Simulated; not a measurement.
**CH5N: single-point calculation**

The run: single-point calculation of CH5N. Method and program: RKS PBE-QIDH (frozen core)/def2-TZVPP.

The geometry comes from this level: PBE0-D4/def2-TZVP.

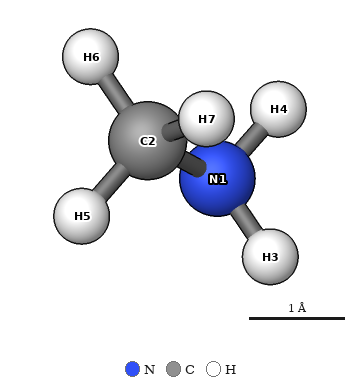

*The input geometry (ball-and-stick view, seen at a tilt; atoms are numbered from 1 in the order of the input).*

Bond lengths as drawn: C–H 1.09 to 1.10 Å, C–N 1.45 Å and H–N 1.01 Å.

## Input file
```yaml
crystal:
  periodic: [false, false, false]
  atoms:
    - {symbol: N, position_ang: [1.102861, 0.034735, 0.016221]}
    - {symbol: C, position_ang: [0.848290, -1.283556, 0.571983]}
    - {symbol: H, position_ang: [1.378496, -0.035355, -0.954854]}
    - {symbol: H, position_ang: [1.866107, 0.485500, 0.504221]}
    - {symbol: H, position_ang: [0.014276, -1.746203, 0.039385]}
    - {symbol: H, position_ang: [0.542821, -1.183464, 1.615980]}
    - {symbol: H, position_ang: [1.697219, -1.982012, 0.536699]}
basis:
  gaussian: {orbitals: def2-TZVPP}
hamiltonian: {xc: {name: PBE-QIDH}}
```

Run on 4 threads of Arm Neoverse V2, 23 GiB of memory available, shared host.

Command:
```bash
dft run in.yaml --threads 4 --pin off --events-out ev --progress --plain --max-ram 9574MiB
```

## Log
```
Functional definition: PBE-QIDH
  name "PBE-QIDH"
  cite "Brémond, Sancho-García, Pérez-Jiménez & Adamo, J. Chem. Phys. 141, 031101 (2014) doi:10.1063/1.4890314"
  cite "Perdew, Burke & Ernzerhof, Phys. Rev. Lett. 77, 3865 (1996) doi:10.1103/PhysRevLett.77.3865"
  parameter a = 3^(-1/3)
  parameter c = 1/3
  exchange = (1 - a)*pbe_x + a*exact_x
  correlation = (1 - c)*pbe_c + c*(mp2_os + mp2_ss)
759 factors; integrals over basis functions are off by at most 1.1e-3 eV
mean field evaluation 1: about -2598.9676 eV, gradient 3.8e1 eV
mean field evaluation 2: about -2598.9673 eV, gradient 3.8e1 eV
mean field evaluation 4: about -2601.8690 eV, gradient 2.2e0 eV
mean field evaluation 8: about -2601.8815 eV, gradient 2.7e-2 eV
mean field evaluation 16: about -2601.8815 eV, gradient 2.1e-6 eV
mean field -2601.88149663 eV, -95.6173813825 hartree, gradient 2.1e-6 eV, S^2 0.000000; 0 other end points of the search recorded, 0 dependent functions left out
2 core orbitals not correlated: weight in the atoms' cores, before any rotation towards them, 1.000 or more for the frozen orbitals, at most 0.000 for the correlated occupied ones
reference -2601.88150601 eV, -95.6173817271 hartree; 7, 7 occupied and 123, 123 virtual orbitals, 759 factors
second order -12.26562546 eV of doubles, -0.00000000 eV of singles
Total energy: -2605.97004783 eV, -95.7676328677 hartree
```

## Summary

```csv
quantity,value
outcome,converged
total energy,−2605.9700 eV
mean-field energy,−2601.8815 eV
SCF solution under orbital rotations,stable
wall time,0.9 s (CPU time 3.1 s)
peak memory,0.57 GiB
```
